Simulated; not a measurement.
# CH on MoS2 (001), part 3 of 4

The task, for MoS2: prepare the clean (001) slab, then find where and how strongly CH adsorbs.

DFT PBE+D3(BJ), scalar-relativistic, plane waves, PAW. The steps go on from the part before.

## (5) Start: CH, hollow (nearest S)

Input file input.yaml:

```yaml
crystal:
  lattice:
    - [3.1493511224, 0.0, 0.0]
    - [-1.5746755612, 2.7274180774, 0.0]
    - [0.0, 0.0, 35.3224872127]
  atoms:
    - { symbol: S, position: [0.6666666667, 0.3333333333, 0.240639906] }
    - { symbol: Mo, position: [0.3333333333, 0.6666666667, 0.2849704948] }
    - { symbol: S, position: [0.6666666667, 0.3333333333, 0.3293010838] }
    - { symbol: S, position: [0.3333333333, 0.6666666667, 0.4117880165] }
    - { symbol: Mo, position: [0.6666666667, 0.3333333333, 0.456115367] }
    - { symbol: S, position: [0.3333333333, 0.6666666667, 0.5004427069] }
    - { symbol: S, position: [0.6666666667, 0.3333333333, 0.5833521147] }
    - { symbol: Mo, position: [0.3333333333, 0.6666666667, 0.6277201785] }
    - { symbol: S, position: [0.6666666667, 0.3333333333, 0.672142706] }
    - { symbol: C, position: [0.0, 0.0, 0.6676130136], spin: 1.0 }
    - { symbol: H, position: [0.0, 0.0, 0.6987546485] }
basis:
  ecutwfc: 420
kpoints:
  mp_grid: { grid: [9, 9, 1] }
hamiltonian:
  xc: pbe
  dispersion: d3bj
scf:
  occupations: { method: gaussian, width: 0.05 }
output:
  forces: true
  eigenvalues: true
  populations: true
  write_density: true
  write_potential: true
  elf: true
  volumetric_format: npy
magnetization:
  spin_polarized: true
relax:
  adjacent_minimum: "off"
  f_tol: 0.03
  max_steps: 70
  constraints: [{ sites: [0, 1, 2, 3] }]
efield:
  axis: 3
  dipole_correction: true
  ramp_width: 0.04
```

Started as:

```console
> dft run input.yaml --threads 2 --pin off --max-ram 5120MiB --backend cpu --events-out ev --progress --plain --runs-dir out
```

The program printed:

```text
Warning: RAYON_NUM_THREADS=2 ignored (pool sized by the plan → 2); use --threads N
[... 11 set-up lines as earlier in the session ...]
Crystal: 11 atoms, lattice volume = 303.406 Å³
Basis set: ecut = 420 eV, 5903 PW (Γ), exchange–correlation on 48×48×480 points (8 copies of the dense FFT grid, shifted against one another)
Bands: 53, of which v1, the nominal top of the filled ones, is band 42 counted from 1 (41 counted from 0)
[... 1 set-up line as earlier in the session ...]
k-points: 12 of 81 (time reversal used)
[... 9 set-up lines as earlier in the session ...]
Starting moments: Σ|m| = 1 μB on 1 of 11 sites
[... 2 set-up lines as earlier in the session ...]
SCF iter   1: F=—  HF=-20548.058946 eV  |F-HF|=—  |Δ(HF+E_count)|=         —  Δρ=3.51e-2 (↑3.10e-2 ↓3.51e-2)  dr2=1.98e1  dr2_m=1.95e-1  M=0.244 μB ∫|m|=0.272 μB  β_m=0.40  ethr=3.10e-3  p=0.000 e·Å  D=3.59e-7 V/Å  ΔV_dip=-0.00 eV  dr2_dipole=4.82e-1  V_vac-E_F(+/−)=4.84/4.84 eV  ⟨swp⟩=10.0  Hψ=6622  notcnv=0
Mixer restart at iter 1: flushing history
efield: sawtooth ramp at fractional position 0.9497 (placed from the atoms, in the widest stretch of the axis that holds none; the zero of the levels goes with the place), width 0.0400; the density the first Hamiltonian is built on has a dipole p = 0.000 e·Å; the dipole correction subtracts the counter field D = 3.59e-7 V/Å, which shifts the + side's vacuum level by -0.00 eV against the − side's; the planar-averaged density in the ramp window peaks in size at 7.1e-7 e/Å³
preconditioner: auto → LDOS  [metal: Δε(μ)=0.003 eV  Ē_g=9.386 eV  σ=0.050 eV  W_gap=0.03  n_scr=24 (ndim 8)  ℏωp=16.4 eV  f_vac=0.461  D(μ)=4.57/eV (n_scr^D=18)]
spin=Collinear: LDOS preconditioning applied to the charge; magnetization (m = ρ↑ − ρ↓) channel mixes plain (no charge-response kernel on spin).
SCF iter   2: F=—  HF=-20549.047274 eV  |F-HF|=—  |Δ(HF+E_count)|=   9.88e-1  Δρ=1.98e-2 (↑1.76e-2 ↓1.98e-2)  dr2=1.13e1  dr2_m=9.65e-2  M=0.126 μB ∫|m|=0.172 μB  β_m=0.38  ethr=3.10e-3  p=0.085 e·Å  D=5.06e-2 V/Å  ΔV_dip=-1.79 eV  dr2_dipole=6.37e-1  V_vac-E_F(+/−)=4.27/6.06 eV  ⟨swp⟩=3.9  Hψ=3014  notcnv=0  defer=98  κ⁻¹=1.0e0(r=1)
preconditioner: auto → Resta (q_TF=auto, 2.198 Å⁻¹)  ε∞=4.5  [insulator: Δε(μ)=0.076 eV  Ē_g=8.731 eV  σ=0.050 eV  W_gap=0.65  n_scr=24 (ndim 8)  ℏωp=16.4 eV  f_vac=0.462  D(μ)=2.67/eV (n_scr^D=14)  ε∞_Penn≈4.5  vacuum switching on, ρ_ref=5.5e-3 e/Å³]
spin=Collinear: Resta preconditioning applied to the charge; magnetization (m = ρ↑ − ρ↓) channel mixes plain (no charge-response kernel on spin).
density mixer auto → broyden: gapped, with many states about μ (density of states about μ 0.84 of a free-electron gas's, 24 screened modes)
SCF iter   3: F=—  HF=-20549.396930 eV  |F-HF|=—  |Δ(HF+E_count)|=   3.50e-1  Δρ=1.42e-2 (↑1.10e-2 ↓1.42e-2)  dr2=7.10e0  dr2_m=6.55e-2  M=0.040 μB ∫|m|=0.139 μB  β_m=0.35  ethr=3.10e-3  p=0.152 e·Å  D=9.04e-2 V/Å  ΔV_dip=-3.19 eV  dr2_dipole=2.93e0  V_vac-E_F(+/−)=3.81/7.01 eV  ⟨swp⟩=3.7  Hψ=2412  notcnv=0  defer=86  κ⁻¹=3.4e-1(r=2)
SCF iter   4: F=—  HF=-20549.716242 eV  |F-HF|=—  |Δ(HF+E_count)|=   3.19e-1  Δρ=1.15e-2 (↑9.01e-3 ↓1.15e-2)  dr2=1.46e0  dr2_m=4.20e-2  M=0.183 μB ∫|m|=0.192 μB  β_m=0.54  ethr=3.10e-3  p=0.059 e·Å  D=3.51e-2 V/Å  ΔV_dip=-1.24 eV  dr2_dipole=1.09e-1  V_vac-E_F(+/−)=3.97/5.21 eV  ⟨swp⟩=3.0  Hψ=1595  notcnv=0  defer=99  κ⁻¹=2.9e-2(r=3)
SCF iter   5: F=—  HF=-20550.605461 eV  |F-HF|=—  |Δ(HF+E_count)|=   8.89e-1  Δρ=6.75e-3 (↑5.63e-3 ↓6.75e-3)  dr2=5.47e-1  dr2_m=9.66e-3  M=0.160 μB ∫|m|=0.168 μB  β_m=0.30  ethr=1.76e-3  p=0.083 e·Å  D=4.93e-2 V/Å  ΔV_dip=-1.74 eV  dr2_dipole=2.82e-2  V_vac-E_F(+/−)=3.55/5.29 eV  ⟨swp⟩=2.4  Hψ=2094  notcnv=0  defer=94  κ⁻¹=4.2e-3(r=4)
SCF iter   6: F=—  HF=-20551.089489 eV  |F-HF|=—  |Δ(HF+E_count)|=   4.84e-1  Δρ=2.19e-3 (↑2.19e-3 ↓2.03e-3)  dr2=5.97e-2  dr2_m=5.77e-4  M=0.095 μB ∫|m|=0.099 μB  β_m=0.61  ethr=6.59e-4  p=0.115 e·Å  D=6.88e-2 V/Å  ΔV_dip=-2.43 eV  dr2_dipole=1.18e-4  V_vac-E_F(+/−)=2.82/5.25 eV  ⟨swp⟩=3.0  Hψ=2246  notcnv=0  defer=95  κ⁻¹=1.6e-4(r=5)
SCF iter   7: F=—  HF=-20551.085253 eV  |F-HF|=—  |Δ(HF+E_count)|=         —  Δρ=8.88e-4 (↑8.88e-4 ↓8.80e-4)  dr2=1.43e-2  dr2_m=1.95e-4  M=0.081 μB ∫|m|=0.088 μB  β_m=1.00  ethr=7.20e-5  p=0.126 e·Å  D=7.52e-2 V/Å  ΔV_dip=-2.66 eV  dr2_dipole=2.31e-3  V_vac-E_F(+/−)=2.52/5.17 eV  ⟨swp⟩=2.9  Hψ=2341  notcnv=0  defer=92  κ⁻¹=1.6e-4(r=5)
SCF iter   8: F=—  HF=-20551.084373 eV  |F-HF|=—  |Δ(HF+E_count)|=   8.80e-4  Δρ=5.80e-4 (↑5.45e-4 ↓5.80e-4)  dr2=6.28e-3  dr2_m=5.87e-5  M=0.083 μB ∫|m|=0.088 μB  β_m=1.00  ethr=1.72e-5  p=0.131 e·Å  D=7.83e-2 V/Å  ΔV_dip=-2.76 eV  dr2_dipole=1.33e-3  V_vac-E_F(+/−)=2.39/5.16 eV  ⟨swp⟩=1.9  Hψ=1327  notcnv=0  defer=93  κ⁻¹=2.3e-5(r=6)
SCF iter   9: F=—  HF=-20551.087921 eV  |F-HF|=—  |Δ(HF+E_count)|=   3.55e-3  Δρ=3.44e-4 (↑3.44e-4 ↓3.23e-4)  dr2=9.95e-4  dr2_m=6.81e-6  M=0.092 μB ∫|m|=0.093 μB  β_m=1.00  ethr=7.57e-6  p=0.140 e·Å  D=8.33e-2 V/Å  ΔV_dip=-2.94 eV  dr2_dipole=4.30e-5  V_vac-E_F(+/−)=2.21/5.16 eV  ⟨swp⟩=2.3  Hψ=1991  notcnv=0  defer=94  κ⁻¹=2.1e-6(r=7)
SCF iter  10: F=—  HF=-20551.089200 eV  |F-HF|=—  |Δ(HF+E_count)|=   1.28e-3  Δρ=1.56e-4 (↑1.55e-4 ↓1.56e-4)  dr2=3.47e-4  dr2_m=1.24e-6  M=0.094 μB ∫|m|=0.095 μB  β_m=1.00  ethr=1.20e-6  p=0.141 e·Å  D=8.40e-2 V/Å  ΔV_dip=-2.97 eV  dr2_dipole=8.10e-6  V_vac-E_F(+/−)=2.19/5.16 eV  ⟨swp⟩=2.0  Hψ=1883  notcnv=0  defer=94  κ⁻¹=1.1e-6(r=8)
SCF iter  11: F=—  HF=-20551.089468 eV  |F-HF|=—  |Δ(HF+E_count)|=   2.68e-4  Δρ=5.81e-5 (↑5.59e-5 ↓5.81e-5)  dr2=3.63e-5  dr2_m=3.51e-7  M=0.095 μB ∫|m|=0.097 μB  β_m=1.00  ethr=4.18e-7  p=0.142 e·Å  D=8.48e-2 V/Å  ΔV_dip=-2.99 eV  dr2_dipole=2.03e-6  V_vac-E_F(+/−)=2.15/5.14 eV  ⟨swp⟩=2.1  Hψ=2004  notcnv=0  defer=94  κ⁻¹=2.8e-7(r=8)
SCF iter  12: F=—  HF=-20551.089500 eV  |F-HF|=—  |Δ(HF+E_count)|=   3.18e-5  Δρ=3.22e-5 (↑3.22e-5 ↓3.14e-5)  dr2=1.26e-5  dr2_m=2.07e-8  M=0.094 μB ∫|m|=0.096 μB  β_m=1.00  ethr=4.37e-8  p=0.142 e·Å  D=8.48e-2 V/Å  ΔV_dip=-3.00 eV  dr2_dipole=1.46e-6  V_vac-E_F(+/−)=2.15/5.14 eV  ⟨swp⟩=2.3  Hψ=1965  notcnv=0  defer=95  κ⁻¹=4.7e-7(r=8)
SCF iter  13: F=—  HF=-20551.089517 eV  |F-HF|=—  |Δ(HF+E_count)|=   1.78e-5  Δρ=1.78e-5 (↑1.78e-5 ↓1.48e-5)  dr2=3.73e-6  dr2_m=9.29e-8  M=0.094 μB ∫|m|=0.096 μB  β_m=1.00  ethr=1.52e-8  p=0.143 e·Å  D=8.50e-2 V/Å  ΔV_dip=-3.00 eV  dr2_dipole=7.61e-9  V_vac-E_F(+/−)=2.14/5.14 eV  ⟨swp⟩=21.3  Hψ=13674  notcnv=0  κ⁻¹=1.2e-6(r=8)
SCF iter  14: F=—  HF=-20551.089518 eV  |F-HF|=—  |Δ(HF+E_count)|=   3.75e-7  Δρ=8.09e-6 (↑8.09e-6 ↓7.25e-6)  dr2=6.35e-7  dr2_m=3.34e-8  M=0.094 μB ∫|m|=0.096 μB  β_m=1.00  ethr=4.49e-9  p=0.143 e·Å  D=8.50e-2 V/Å  ΔV_dip=-3.00 eV  dr2_dipole=1.15e-11  V_vac-E_F(+/−)=2.14/5.14 eV  ⟨swp⟩=12.2  Hψ=10457  notcnv=0  κ⁻¹=5.1e-7(r=8)
SCF iter  15: F=-20551.089518 eV  HF=-20551.089518 eV  |F-HF|=9.76e-8  |Δ(HF+E_count)|=   2.89e-7  Δρ=3.52e-6 (↑3.39e-6 ↓3.52e-6)  dr2=1.02e-7  dr2_m=8.96e-9  M=0.095 μB ∫|m|=0.096 μB  ethr=7.65e-10  p=0.143 e·Å  D=8.51e-2 V/Å  ΔV_dip=-3.00 eV  dr2_dipole=3.15e-9  V_vac-E_F(+/−)=2.14/5.14 eV  ⟨swp⟩=11.8  Hψ=10040  notcnv=0
SCF 1 converged in 15 iterations: F = -20551.089518 eV  dr2 = 1.02e-7
relax step   1: F+E_penalty+E_count = -20551.08951817 eV  Δ(F+E_penalty+E_count) = +0.000e0 eV  max|allowed force component| = 1.407e0 eV/Å  Δτ_max = 0.0000 Å  (15 SCF iters, dr2 threshold 2.25e-5 eV, accepted)
[... from here on, the SCF cycles and remarks between the steps are left out ...]
relax step   2: F+E_penalty+E_count = -20551.29369159 eV  Δ(F+E_penalty+E_count) = -2.042e-1 eV  max|allowed force component| = 1.435e0 eV/Å  Δτ_max = 0.1091 Å  (13 SCF iters, dr2 threshold 1.00e-4 eV, accepted)
relax step   3: F+E_penalty+E_count = -20551.78692663 eV  Δ(F+E_penalty+E_count) = -4.932e-1 eV  max|allowed force component| = 2.337e0 eV/Å  Δτ_max = 0.1949 Å  (9 SCF iters, dr2 threshold 1.00e-4 eV, accepted)
relax step   4: F+E_penalty+E_count = -20552.57148324 eV  Δ(F+E_penalty+E_count) = -7.846e-1 eV  max|allowed force component| = 2.415e0 eV/Å  Δτ_max = 0.1948 Å  (9 SCF iters, dr2 threshold 1.00e-4 eV, accepted)
relax step   5: F+E_penalty+E_count = -20553.25287541 eV  Δ(F+E_penalty+E_count) = -6.814e-1 eV  max|allowed force component| = 2.217e0 eV/Å  Δτ_max = 0.1950 Å  (16 SCF iters, dr2 threshold 1.00e-4 eV, accepted)
relax step   6: F+E_penalty+E_count = -20553.81284371 eV  Δ(F+E_penalty+E_count) = -5.600e-1 eV  max|allowed force component| = 6.320e-1 eV/Å  Δτ_max = 0.1949 Å  (16 SCF iters, dr2 threshold 1.00e-4 eV, accepted)
relax step   7: F+E_penalty+E_count = -20553.83646227 eV  Δ(F+E_penalty+E_count) = -2.362e-2 eV  max|allowed force component| = 8.311e-1 eV/Å  Δτ_max = 0.1948 Å  (13 SCF iters, dr2 threshold 3.25e-5 eV, accepted)
relax step   8: F+E_penalty+E_count = -20553.88296814 eV  Δ(F+E_penalty+E_count) = -4.651e-2 eV  max|allowed force component| = 8.440e-1 eV/Å  Δτ_max = 0.1942 Å  (8 SCF iters, dr2 threshold 5.61e-5 eV, accepted)
relax step   9: F+E_penalty+E_count = -20553.92417728 eV  Δ(F+E_penalty+E_count) = -4.121e-2 eV  max|allowed force component| = 3.986e-1 eV/Å  Δτ_max = 0.1559 Å  (17 SCF iters, dr2 threshold 1.00e-4 eV, accepted)
relax step  10: F+E_penalty+E_count = -20553.93478605 eV  Δ(F+E_penalty+E_count) = -1.061e-2 eV  max|allowed force component| = 9.256e-2 eV/Å  Δτ_max = 0.1289 Å  (14 SCF iters, dr2 threshold 3.54e-5 eV, accepted)
relax step  11: F+E_penalty+E_count = -20553.93614292 eV  Δ(F+E_penalty+E_count) = -1.357e-3 eV  max|allowed force component| = 3.035e-2 eV/Å  Δτ_max = 0.0353 Å  (13 SCF iters, accepted)
relax step  12: F+E_penalty+E_count = -20553.93638072 eV  Δ(F+E_penalty+E_count) = -2.378e-4 eV  max|allowed force component| = 7.493e-3 eV/Å  Δτ_max = 0.0167 Å  (13 SCF iters, accepted)
WARN: The output density's exchange-correlation potential varies sharply where the density is thin. Do not read a vacuum level from v_tot or v_xc, or from such a field of the output density. On a cell that repeats whose density bears no net charge and no dipole along the vacuum's axis use v_es (v_loc + v_h of the components); under efield.dipole_correction with no amplitude use v_es + v_field, which holds any external_charges[].barrier, or the levels of the report's work_function block, which leave it out; under a non-zero efield.amplitude the vacuum is tilted and has no level; on a cell that repeats and bears such a dipole with no correction it is tilted too, and efield.dipole_correction with no amplitude gives each side of its ramp a level where efield: is served; in a cell that repeats whose density bears a net charge (total_charge, or a fill off its count) it is curved and has none; of a slab under crystal.periodic whose density bears no net charge use v_es, which has a level on each side, short of where the two are joined; of another it falls or rises all the way out and has none; of a slab beside external_charges read slab_vacuum_level instead, which it has where they leave it neutral. The grid or the basis barely resolves most such structure, and the values can differ between equally converged runs; as a rule a tighter scf.convergence.dr2_threshold does not remove it. Where the density itself ripples (under the LDA too) a higher basis.ecutwfc lessens it. The files hold the spikes' plane waves up to the density's cutoff. Files: v_tot_of_output_density and the like, and their columns of v_z.tsv (output.write_potential); v_xc_of_output_density and the like, and their columns of v_comp_z.tsv (output.write_potential_components). Measured: with its Gaussian average of σ = 0.25 Å subtracted twice, the exchange-correlation potential is over 0.1 eV at 1 of the grid points where the equally averaged density (valence and model cores) is under 1e-3 e/Å³, and 0.104 eV at the most among them, at an averaged density of 5.9e-4 e/Å³. The input density's (outcome.potential() and, of a run that writes arrays, v_tot and v_xc) is over 0.1 eV, so measured, at 2 points of its own thin density, 0.126 eV at the most. See output.write_potential in the manual, Limitations
SCF converged after 13 iterations
Magnetization: 0.0000 μB (41.5000 up, 41.5000 down)
Absolute magnetization: 0.0000 μB (∫|ρ↑−ρ↓|, with the PAW one-centre terms)
Spin contamination: 0.0000 ħ² per cell (⟨S²⟩ above its minimum at these occupations)
Per-site moments (μB) at R_I (Å): [(2.2331508671134002e-8, 0.9898346322789416), (-3.652181955441652e-8, 0.9898346322789416), (1.805694216694129e-8, 0.9898346341805513), (4.196321576661507e-9, 0.9897062116466828), (2.0534498148171755e-8, 0.9897062116466828), (-4.672359468227348e-9, 0.989809891080235), (-2.3036932660067358e-7, 0.9757817782148481), (2.6053884926762697e-6, 0.9757817782148481), (7.416258503127859e-7, 0.8589866472182077), (1.0590618279222248e-6, 0.458722868534349), (-2.198015805473775e-8, 0.458722868534349)]
Free energy (F): -20553.936381 eV
Harris-Foulkes:  -20553.936381 eV  (|F-HF|=1.60e-10)
Internal energy: -20553.932304 eV  (E = F + TS)
E sigma→0 (E₀):  -20553.934343 eV
Entropy (-TS):   -0.004076 eV (-0.371 meV/atom)
Fermi energy:    4.426461 eV
Dipole field:    D = 0.063010 V/Å  (p = 0.105651 e·Å, saw-weighted, corrected)
Work function:   Φ+ = 2.9258 eV   Φ− = 5.1515 eV
Levels:          The Fermi level and band energies are counted from a zero that moves with the ramp; work functions are not
--- Per-component energies (eV) ---
  E_band       = -1001.602687
  E_kinetic    = 2068.465239
  E_local      = -100569.154347  (includes V_loc(G=0)·N_el)
  E_nonlocal   = 626.953848
  E_hartree    = 49312.023119
  E_xc         = -1191.112377
  E_vxc        = -1284.479130  (∫ρ·V_xc dr)
  E_paw        = -13303.928332  (= ΣΔE_a)
  E_vpaw       = -467.016371  (= ΣTr[D̂ρ^β])
  E_aug_tail   = -0.001183  (compensation charges beyond the density's cutoff)
  E_efield     = 0.003329  (sawtooth field / dipole correction)
  E_vefield    = -0.412162  (∫n·V_field dr)
  E_ewald      = 42506.646480
  E_disp       = -3.828080  (pairwise vdW)
  E_smearing   = -0.004076  (= −TS)
  E_closure    = 0.000000  (closes the sum)
  Σ components = -20553.936381   (vs F -20553.936381, Δ=0.00e0)
--- Forces (eV/Å), atoms counted from 1 ---
  atom   1  S      0.00000000    -0.00000000    -0.04504480
  atom   2  Mo    -0.00000000    -0.00000000     0.02574417
  atom   3  S      0.00000000    -0.00000000     0.01607769
  atom   4  S      0.00000000     0.00000000    -0.00355794
  atom   5  Mo     0.00000000     0.00000000    -0.00046896
  atom   6  S     -0.00000000     0.00000000     0.00048033
  atom   7  S      0.00000000    -0.00000000    -0.00120606
  atom   8  Mo    -0.00000000    -0.00000000     0.00018952
  atom   9  S      0.00000000    -0.00000000     0.00749296
  atom  10  C      0.00000000     0.00000000     0.00337495
  atom  11  H      0.00000000     0.00000000    -0.00308589
  max |Σ_I F_I| component: 4.02e-6 eV/Å
--- Band table (eV; the first three rows and the last of 24) ---
  k-point 0 ↑: bands = ["-57.1698", "-57.1633", "-56.6842", "-31.3312", "-31.3257", "-31.0856", "-31.0856", "-31.0796", "-31.0796", "-30.8006", "-30.6453", "-30.6453", "-13.2769", "-10.6708", "-10.4982", "-9.9067", "-9.3553", "-9.0935", "-6.9302", "-2.5446", "-2.1948", "-1.7425", "0.0813", "0.7808", "0.7808", "1.0638", "1.0638", "1.0725", "1.0725", "1.2765", "1.7068", "1.7068", "2.1825", "2.1825", "2.2130", "2.2130", "2.3305", "3.2527", "3.5639", "3.5639", "4.0487", "4.3721", "4.4260", "6.2369", "6.2369", "6.4773", "6.4773", "6.5008", "6.5008", "6.5610", "6.6789", "6.6789", "6.7844"]
[... 3 lines left out ...]
--- Relaxed structure (12 steps of the walk, 12 accepted, 0 SCFs on fresh bases) ---
  F+E_penalty+E_count = -20553.93638072 eV   max|allowed force component| = 7.493e-3 eV/Å
  atoms:
    - { symbol: S, position: [0.6666666666666667, 0.33333333333333337, 0.24063990600000001] }
    - { symbol: Mo, position: [0.33333333333333337, 0.6666666666666667, 0.28497049480000003] }
    - { symbol: S, position: [0.6666666666666667, 0.33333333333333337, 0.32930108380000006] }
    - { symbol: S, position: [0.33333333333333337, 0.6666666666666667, 0.4117880165000001] }
    - { symbol: Mo, position: [0.6666666666666667, 0.33333333333333337, 0.45610509759749385] }
    - { symbol: S, position: [0.33333333333333337, 0.6666666666666667, 0.5004330842210422] }
    - { symbol: S, position: [0.6666666666666667, 0.33333333333333337, 0.5833261971830813] }
    - { symbol: Mo, position: [0.33333333333333337, 0.6666666666666667, 0.6261641529387076] }
    - { symbol: S, position: [0.6666666666666667, 0.33333333333333337, 0.6785094988657484] }
    - { symbol: C, position: [1.0027290648430804e-16, 3.027880976257768e-17, 0.7072446428059963] }
    - { symbol: H, position: [1.0069789006630684e-16, 3.027880976257769e-17, 0.7387275741232258] }
--- Löwdin populations: 11 sites ---
  site symbol       q [e]    m [muB]
     0      S      6.0552     0.0000
     1     Mo     13.6863    -0.0000
     2      S      6.0555     0.0000
     3      S      6.0539     0.0000
     4     Mo     13.6916     0.0000
     5      S      6.0526    -0.0000
     6      S      6.0150     0.0000
     7     Mo     13.8593     0.0000
     8      S      5.4422     0.0000
     9      C      4.5066     0.0000
    10      H      0.8102    -0.0000
  spilling = 0.009297 (of n_electrons = 83.000000)
```

Wall time 4.9 min (2 threads of Intel Xeon 6975P-C (Granite Rapids), shared host); peak memory 0.8 GiB.

The steps of the relaxation:

| step | energy from step 1 (eV/cell) | largest force component (eV/Å) |
| --- | --- | --- |
| 1 | 0.0000 | 1.4071 |
| 2 | -0.2042 | 1.4355 |
| 3 | -0.6974 | 2.3369 |
| 4 | -1.4820 | 2.4147 |
| 5 | -2.1634 | 2.2169 |
| 6 | -2.7233 | 0.6320 |
| 7 | -2.7469 | 0.8311 |
| 8 | -2.7935 | 0.8440 |
| 9 | -2.8347 | 0.3986 |
| 10 | -2.8453 | 0.0926 |
| 11 | -2.8466 | 0.0303 |
| 12 | -2.8469 | 0.0075 |

Step 1 is the start.

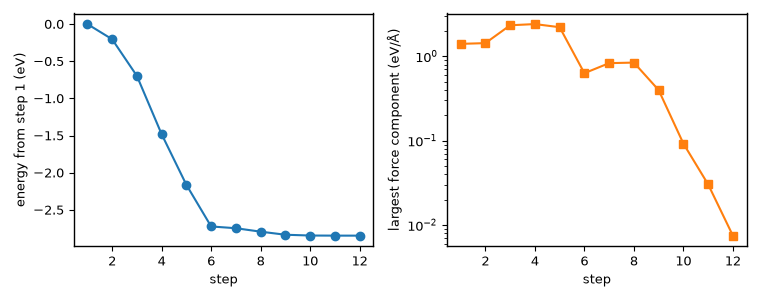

Energy and largest force along the relaxation.

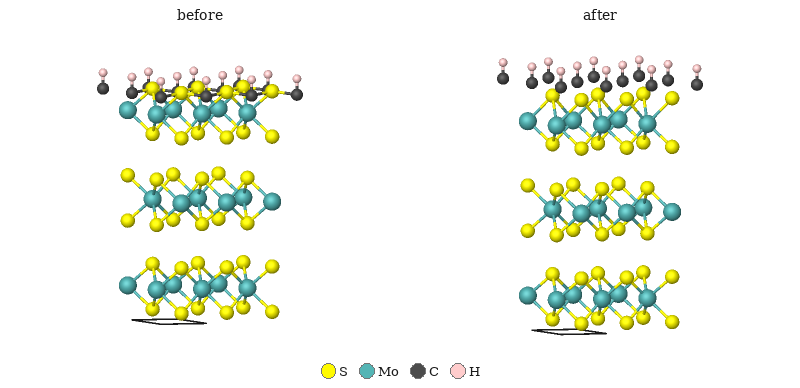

Before and after, at one scale.

Read from this run: work function 2.93 eV (top face), 5.15 eV (bottom face); dipole along +c 0.106 e·Å per cell.

Site by site:

| atom | Löwdin electrons |
| --- | --- |
| S1 | 6.06 |
| Mo2 | 13.69 |
| S3 | 6.06 |
| S4 | 6.05 |
| Mo5 | 13.69 |
| S6 | 6.05 |
| S7 | 6.02 |
| Mo8 | 13.86 |
| S9 | 5.44 |
| C10 | 4.51 |
| H11 | 0.81 |

The Löwdin counts miss 0.77 of the 83 electrons, which the atomic orbitals do not span, so they are no charges.

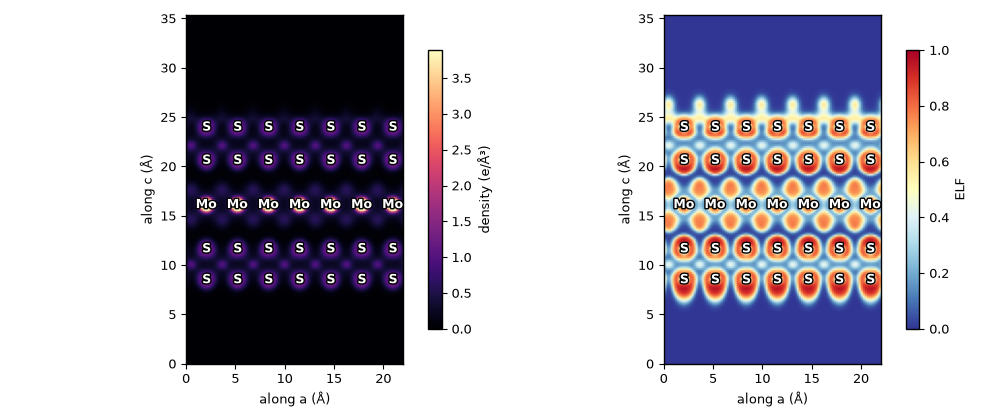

Density (left) and ELF (right) in a lattice plane of the grid's cell (edges 3.15 and 35.32 Å, at 0.333 of the third edge), which holds S and Mo. Only atoms in the plane are labelled; the density scale stops at 3.89 e/Å³. Both are smooth fields of the valence electrons: close to the nuclei they are not physical.

Maxima of ELF outside the ion cores: 1.00 at H; 0.96 beside S, off the lines to its neighbours, 0.9 Å from S; 0.87 on the S–Mo line, 0.9 Å from S.

(Part 3 of 4 ends here.)
